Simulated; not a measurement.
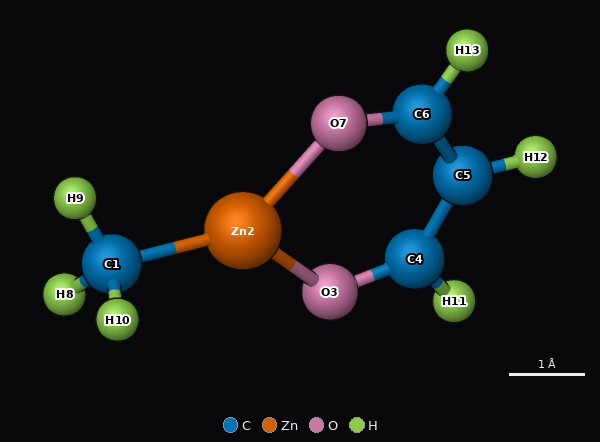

The structure as given in the input (ball-and-stick view, seen at a tilt; atoms are numbered from 1 in the order of the input). Sticks mark near contacts.

# Run report: C4H6O2Zn, molecular dynamics (part 1 of 2)

The run: molecular dynamics of C4H6O2Zn, SMILES [CH3][Zn-]1[O]C=CC=[O+]1. Method and program: UKS r2SCAN-d3bjatm/def2-SVP.

The geometry comes from this level: PBE0-D4/def2-TZVP. Figures and captions count atoms from 1; the log counts them from 0 in places.

Input
```yaml
crystal:
  periodic: [false, false, false]
  atoms:
    - {symbol: C, position_ang: [0.021896, -1.214596, 2.684641]}
    - {symbol: Zn, position_ang: [0.007391, -0.411286, 0.914097]}
    - {symbol: O, position_ang: [-0.066660, -1.154903, -0.909771]}
    - {symbol: C, position_ang: [-0.067626, -0.458719, -1.960457]}
    - {symbol: C, position_ang: [-0.018459, 0.929669, -2.053969]}
    - {symbol: C, position_ang: [0.040521, 1.777295, -0.950988]}
    - {symbol: O, position_ang: [0.059286, 1.448834, 0.265819]}
    - {symbol: H, position_ang: [-0.601441, -2.110488, 2.709396]}
    - {symbol: H, position_ang: [-0.347553, -0.513091, 3.434781]}
    - {symbol: H, position_ang: [1.037949, -1.504006, 2.962895]}
    - {symbol: H, position_ang: [-0.112848, -1.020677, -2.903728]}
    - {symbol: H, position_ang: [-0.027053, 1.375048, -3.039683]}
    - {symbol: H, position_ang: [0.074609, 2.856920, -1.153042]}
basis:
  gaussian: {orbitals: def2-SVP}
magnetization: {spin_polarized: true, initial_magnetization: 0}
hamiltonian: {xc: {name: r2SCAN}, dispersion: d3bjatm}
md: {timestep: 2 fs, n_steps: 20, ensemble: nvt_nose_hoover, temperature: 300, initial_velocities: maxwell_boltzmann, seed: 532}
```

Run as:
```bash
dft run in.yaml --threads 4 --pin off --events-out ev --progress --plain --max-ram 11315MiB
```

What the program printed
```
Functional definition: r2SCAN
  name "r2SCAN"
  cite "Furness, Kaplan, Ning, Perdew & Sun, J. Phys. Chem. Lett. 11, 8208 (2020) doi:10.1021/acs.jpclett.0c02405"
  cite "Furness, Kaplan, Ning, Perdew & Sun, J. Phys. Chem. Lett. 11, 9248 (2020) doi:10.1021/acs.jpclett.0c03077"
  parent r2scan
  parameter k0 = 0.174
  parameter k1 = 0.065
  parameter a1 = 4.9479
  exchange = r2scan_x(k0 = k0, k1 = k1, a1 = a1)
  correlation = r2scan_c
1624 factors; their error is unknown
mean field evaluation 1: about -56727.5461 eV, gradient 6.0e1 eV
mean field evaluation 2: about -56709.8221 eV, gradient 8.7e1 eV
mean field evaluation 4: about -56742.3518 eV, gradient 8.1e0 eV
mean field evaluation 8: about -56742.6367 eV, gradient 2.1e-1 eV
mean field evaluation 16: about -56742.5587 eV, gradient 4.3e-4 eV
mean field -56742.55872146 eV, -2085.2505715261 hartree, gradient 1.5e-5 eV, S^2 0.000000; 0 other end points of the search recorded, 0 dependent functions left out
the calculation of the forces begins
reference -56742.55874065 eV, -2085.2505722313 hartree; 38, 38 occupied and 107, 107 virtual orbitals, 1624 factors
md step     0: t =     0.00 fs  T =   300.0 K  F+E_penalty+E_count = -56742.64112279 eV  E_kin = 0.426558 eV  conserved = -56742.21456480 eV  (37 SCF iters)
these checks for a lower state are left out or cut short: starts, cluster_reference, orbital_swaps, neighbouring_geometries, increment
1624 factors; their error is unknown
mean field -56742.42777797 eV, -2085.2457594413 hartree, gradient 2.4e-5 eV, S^2 0.000000; 0 other end points of the search recorded, 0 dependent functions left out
[... from here on the field's lines of each further geometry are left out, up to the last ...]
md step     1: t =     2.00 fs  T =   234.5 K  F+E_penalty+E_count = -56742.51016317 eV  E_kin = 0.333443 eV  conserved = -56742.17672709 eV  (37 SCF iters, 3 dispersion substeps)
md step     2: t =     4.00 fs  T =   210.0 K  F+E_penalty+E_count = -56742.48575955 eV  E_kin = 0.298538 eV  conserved = -56742.18728589 eV  (38 SCF iters, 3 dispersion substeps)
md step     3: t =     6.00 fs  T =   207.4 K  F+E_penalty+E_count = -56742.49405532 eV  E_kin = 0.294861 eV  conserved = -56742.19938214 eV  (37 SCF iters, 3 dispersion substeps)
md step     4: t =     8.00 fs  T =   164.8 K  F+E_penalty+E_count = -56742.40300544 eV  E_kin = 0.234286 eV  conserved = -56742.16908411 eV  (38 SCF iters, 3 dispersion substeps)
md step     5: t =    10.00 fs  T =   211.5 K  F+E_penalty+E_count = -56742.50894372 eV  E_kin = 0.300674 eV  conserved = -56742.20890597 eV  (37 SCF iters, 3 dispersion substeps)
md step     6: t =    12.00 fs  T =   179.8 K  F+E_penalty+E_count = -56742.43536304 eV  E_kin = 0.255643 eV  conserved = -56742.18070889 eV  (37 SCF iters, 3 dispersion substeps)
md step     7: t =    14.00 fs  T =   164.8 K  F+E_penalty+E_count = -56742.42062049 eV  E_kin = 0.234257 eV  conserved = -56742.18774218 eV  (38 SCF iters, 3 dispersion substeps)
md step     8: t =    16.00 fs  T =   167.4 K  F+E_penalty+E_count = -56742.43520820 eV  E_kin = 0.237980 eV  conserved = -56742.19906800 eV  (38 SCF iters, 3 dispersion substeps)
md step     9: t =    18.00 fs  T =   118.8 K  F+E_penalty+E_count = -56742.34174601 eV  E_kin = 0.168922 eV  conserved = -56742.17513350 eV  (38 SCF iters, 3 dispersion substeps)
md step    10: t =    20.00 fs  T =   138.3 K  F+E_penalty+E_count = -56742.39664387 eV  E_kin = 0.196672 eV  conserved = -56742.20279440 eV  (38 SCF iters, 3 dispersion substeps)
md step    11: t =    22.00 fs  T =   115.1 K  F+E_penalty+E_count = -56742.34135513 eV  E_kin = 0.163587 eV  conserved = -56742.18117577 eV  (37 SCF iters, 3 dispersion substeps)
md step    12: t =    24.00 fs  T =   119.8 K  F+E_penalty+E_count = -56742.35362908 eV  E_kin = 0.170402 eV  conserved = -56742.18726131 eV  (39 SCF iters, 3 dispersion substeps)
md step    13: t =    26.00 fs  T =   160.2 K  F+E_penalty+E_count = -56742.41731773 eV  E_kin = 0.227786 eV  conserved = -56742.19441357 eV  (37 SCF iters, 3 dispersion substeps)
md step    14: t =    28.00 fs  T =   168.2 K  F+E_penalty+E_count = -56742.41706149 eV  E_kin = 0.239095 eV  conserved = -56742.18393384 eV  (37 SCF iters, 3 dispersion substeps)
md step    15: t =    30.00 fs  T =   205.1 K  F+E_penalty+E_count = -56742.48102422 eV  E_kin = 0.291589 eV  conserved = -56742.19673380 eV  (38 SCF iters, 3 dispersion substeps)
md step    16: t =    32.00 fs  T =   203.4 K  F+E_penalty+E_count = -56742.46654608 eV  E_kin = 0.289202 eV  conserved = -56742.18618365 eV  (38 SCF iters, 3 dispersion substeps)
md step    17: t =    34.00 fs  T =   191.3 K  F+E_penalty+E_count = -56742.45089463 eV  E_kin = 0.272065 eV  conserved = -56742.18923916 eV  (37 SCF iters, 3 dispersion substeps)
md step    18: t =    36.00 fs  T =   192.3 K  F+E_penalty+E_count = -56742.45063875 eV  E_kin = 0.273383 eV  conserved = -56742.18927716 eV  (37 SCF iters, 3 dispersion substeps)
md step    19: t =    38.00 fs  T =   189.1 K  F+E_penalty+E_count = -56742.44270331 eV  E_kin = 0.268812 eV  conserved = -56742.18760390 eV  (38 SCF iters, 3 dispersion substeps)
the calculation of the forces begins
reference -56742.38431628 eV, -2085.2441622537 hartree; 38, 38 occupied and 107, 107 virtual orbitals, 1624 factors
1624 factors; their error is unknown
mean field evaluation 192: about -56742.4574 eV, gradient 1.0e-1 eV
mean field -56742.38429716 eV, -2085.2441615510 hartree, gradient 1.9e-5 eV, S^2 0.000000; 1 other end points of the search recorded, 0 dependent functions left out
the calculation of the forces begins
reference -56742.38431628 eV, -2085.2441622537 hartree; 38, 38 occupied and 107, 107 virtual orbitals, 1624 factors
md step    20: t =    40.00 fs  T =   205.4 K  F+E_penalty+E_count = -56742.46654250 eV  E_kin = 0.292119 eV  conserved = -56742.18997726 eV  (38 SCF iters, 3 dispersion substeps)
```

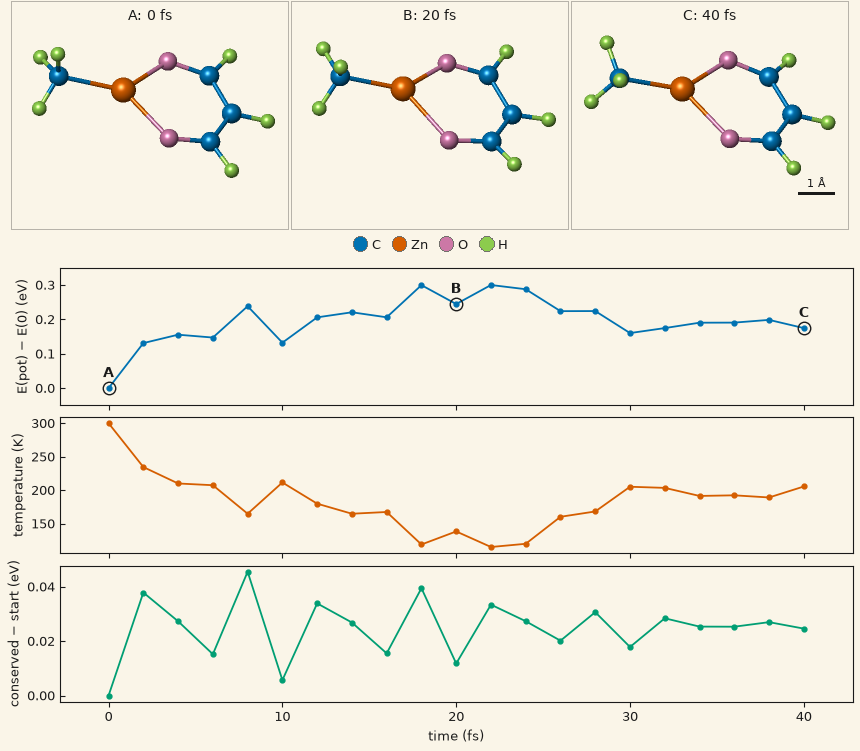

Frames of the molecular dynamics (ball-and-stick, seen at a tilt) above the curves, on which the letters mark them. The trajectory kept here has 21 frames over 40 fs. The temperature starts at 300 K, ranges from 115 to 300 K and averages 172 K over the second half. The potential energy ends 0.175 eV above its first value. The conserved quantity stays within 0.045 eV. After an unweighted best fit of the last frame on the first, the root-mean-square displacement is 0.33 Å, and H10 has moved furthest (0.66 Å).

```
Total energy: -56742.46656162 eV, -2085.2471847145 hartree
Atom 0 at     0.085806    -1.334850     2.629042 Å, force    -0.059449     0.203848     0.233389 eV/Å
Atom 1 at    -0.026056    -0.364983     0.951688 Å, force     0.023228    -0.220540    -0.455911 eV/Å
Atom 2 at    -0.055113    -1.157220    -0.939070 Å, force     0.198743    -0.335186     0.953249 eV/Å
Atom 3 at     0.013884    -0.480600    -1.995535 Å, force    -0.464270    -0.121237     0.660649 eV/Å
Atom 4 at    -0.018204     0.896954    -2.086244 Å, force     0.264415     0.244317     0.427520 eV/Å
Atom 5 at     0.015264     1.731427    -0.968583 Å, force    -0.158742    -0.568811    -0.556787 eV/Å
Atom 6 at     0.072470     1.465322     0.261868 Å, force    -0.049919    -0.723975     0.680499 eV/Å
Atom 7 at    -0.850552    -1.768973     3.015559 Å, force    -0.092266    -0.101914    -0.312779 eV/Å
Atom 8 at     0.410816    -0.661745     3.440230 Å, force     0.228450     0.021550    -0.071155 eV/Å
Atom 9 at     0.824754    -2.147878     2.532666 Å, force    -0.025297     0.008945     0.060964 eV/Å
Atom 10 at     0.031081    -1.016777    -2.928356 Å, force     0.109429    -0.817449    -1.001892 eV/Å
Atom 11 at    -0.020113     1.318577    -3.078399 Å, force    -0.003031     0.456638    -0.361224 eV/Å
Atom 12 at    -0.030274     2.762297    -1.206796 Å, force     0.028709     1.953813    -0.256522 eV/Å
Dipole moment:    -0.016520     0.199625    -0.339617 e Å
```

Trajectory as extended XYZ (Å, eV, eV/Å), 21 frames, from step=0 to step=20
```
13
Properties=species:S:1:pos:R:3:forces:R:3 step=0 time_fs=0.0 energy=-56742.64112 temperature=300.0
C     0.0219   -1.2146    2.6846    0.0080   0.2198  -0.4915
Zn    0.0074   -0.4113    0.9141   -0.0161  -0.0102   0.0272
O    -0.0667   -1.1549   -0.9098    0.0080  -0.2492   0.5449
C    -0.0676   -0.4587   -1.9605   -0.0070  -0.0941  -0.1068
C    -0.0185    0.9297   -2.0540   -0.0004   0.0605  -0.1383
C     0.0405    1.7773   -0.9510    0.0041   0.1431   0.0033
O     0.0593    1.4488    0.2658    0.0083  -0.2427   0.5438
H    -0.6014   -2.1105    2.7094   -0.1849  -0.2799   0.0347
H    -0.3476   -0.5131    3.4348   -0.1103   0.1993   0.2499
H     1.0379   -1.5040    2.9629    0.2969  -0.1020   0.1188
H    -0.1128   -1.0207   -2.9037   -0.0162  -0.2035  -0.3518
H    -0.0271    1.3750   -3.0397   -0.0034   0.1604  -0.3542
H     0.0746    2.8569   -1.1530    0.0131   0.3985  -0.0799
13
Properties=species:S:1:pos:R:3:forces:R:3 step=1 time_fs=2.0 energy=-56742.51016 temperature=234.5
C     0.0267   -1.2184    2.6743   -0.1578   2.1232   0.5950
Zn    0.0057   -0.4053    0.9169    0.0151  -0.0798   0.0047
O    -0.0700   -1.1596   -0.9214    0.0405  -0.6047   1.2664
C    -0.0559   -0.4542   -1.9465   -0.1547  -0.3620  -2.0611
C    -0.0289    0.9310   -2.0556    0.1376  -0.0145   0.2582
C     0.0417    1.7640   -0.9504   -0.0082   1.8864  -0.1885
O     0.0595    1.4329    0.2662    0.0167  -0.0610   0.3652
H    -0.5982   -2.0768    2.6925   -0.9664  -1.1402   0.1236
H    -0.3095   -0.4879    3.4877    0.2476  -0.8035  -0.9240
H     1.0152   -1.5434    2.9560    0.8512  -0.2328   0.1586
H    -0.0832   -0.9947   -2.9460    0.0320   0.1013   0.6459
H    -0.0086    1.3630   -3.0389   -0.0365   0.2879  -0.5681
H     0.0816    2.8959   -1.1723   -0.0172  -1.1003   0.3242
13
Properties=species:S:1:pos:R:3:forces:R:3 step=2 time_fs=4.0 energy=-56742.48576 temperature=210.0
C     0.0310   -1.2153    2.6658   -0.0444   0.7866   1.0182
Zn    0.0040   -0.3994    0.9197    0.0442  -0.1767  -0.0512
O    -0.0733   -1.1657   -0.9299    0.0664  -0.7565   1.6268
C    -0.0446   -0.4509   -1.9392   -0.2367  -0.3438  -2.8409
C    -0.0388    0.9323   -2.0563    0.2759   0.2730  -0.2104
C     0.0429    1.7569   -0.9504   -0.0580   2.1151  -0.1108
O     0.0598    1.4169    0.2674    0.0247   0.1776   0.1315
H    -0.6320   -2.0867    2.6803   -0.2696  -0.1141   0.1489
H    -0.2620   -0.4934    3.5052    0.1232  -0.8046  -1.0036
H     1.0251   -1.5917    2.9551    0.1305   0.0048  -0.1399
H    -0.0523   -0.9649   -2.9634    0.0407   0.0038   0.8891
H     0.0084    1.3620   -3.0600   -0.0892   0.0423   0.0840
H     0.0879    2.8927   -1.1792   -0.0076  -1.2075   0.4583
13
Properties=species:S:1:pos:R:3:forces:R:3 step=3 time_fs=6.0 energy=-56742.49406 temperature=207.4
C     0.0351   -1.2098    2.6606    0.2574  -1.5560   0.3267
Zn    0.0023   -0.3936    0.9224    0.0600  -0.3152  -0.1268
O    -0.0764   -1.1736   -0.9346    0.1012  -0.5531   1.4603
C    -0.0341   -0.4487   -1.9411   -0.3041  -0.1712  -2.0927
C    -0.0479    0.9344   -2.0578    0.4018   0.4593  -0.5102
C     0.0439    1.7565   -0.9508   -0.1635   0.7638   0.1924
O     0.0601    1.4013    0.2689    0.0326   0.4564  -0.1096
H    -0.6761   -2.1010    2.6738    0.5870   0.9379   0.1365
H    -0.2098   -0.5298    3.4843   -0.3053   0.1478   0.0598
H     1.0400   -1.6398    2.9489   -0.6254   0.2968  -0.4271
H    -0.0198   -0.9350   -2.9469    0.0479  -0.4577   0.2295
H     0.0221    1.3626   -3.0778   -0.1494  -0.1209   0.5710
H     0.0940    2.8433   -1.1685    0.0597   0.1120   0.2901
13
Properties=species:S:1:pos:R:3:forces:R:3 step=4 time_fs=8.0 energy=-56742.40301 temperature=164.8
C     0.0401   -1.2092    2.6565    0.4069  -2.4966  -0.6854
Zn    0.0006   -0.3879    0.9251    0.0595  -0.4836  -0.1738
O    -0.0792   -1.1829   -0.9357    0.1514  -0.0339   0.8559
C    -0.0246   -0.4470   -1.9496   -0.3981  -0.1066  -0.4521
C    -0.0556    0.9381   -2.0609    0.4559   0.2870  -0.1495
C     0.0443    1.7585   -0.9505   -0.2928  -1.1654   0.6000
O     0.0605    1.3868    0.2702    0.0362   0.7442  -0.3593
H    -0.6978   -2.0795    2.6725    0.6312   0.9070   0.1086
H    -0.1692   -0.5605    3.4656   -0.5829   1.0849   1.1507
H     1.0309   -1.6765    2.9263   -0.5545   0.2954  -0.4269
H     0.0145   -0.9225   -2.9215    0.0830  -0.9313  -0.7602
H     0.0300    1.3586   -3.0737   -0.1551   0.0285   0.3140
H     0.1023    2.7982   -1.1468    0.1593   1.8703  -0.0220
13
Properties=species:S:1:pos:R:3:forces:R:3 step=5 time_fs=10.0 energy=-56742.50894 temperature=211.5
C     0.0464   -1.2166    2.6502    0.0581  -0.3735   0.0782
Zn   -0.0010   -0.3826    0.9276    0.0463  -0.6578  -0.1751
O    -0.0817   -1.1922   -0.9347    0.2069   0.6042   0.1070
C    -0.0163   -0.4456   -1.9596   -0.4381  -0.7555   0.2328
C    -0.0620    0.9426   -2.0644    0.4365  -0.1305   0.4365
C     0.0438    1.7568   -0.9483   -0.2342  -0.3243   0.6149
O     0.0610    1.3741    0.2706    0.0311   0.9699  -0.5614
H    -0.6952   -2.0231    2.6754   -0.2470  -0.1474   0.0938
H    -0.1510   -0.5497    3.4911   -0.2087   0.3330   0.1617
H     1.0006   -1.7020    2.8874    0.2975  -0.0644  -0.1458
H     0.0520   -0.9457   -2.9253    0.0654  -0.6433  -0.5502
H     0.0320    1.3557   -3.0576   -0.1049   0.3340  -0.3471
H     0.1167    2.8247   -1.1258    0.0911   0.8555   0.0546
```
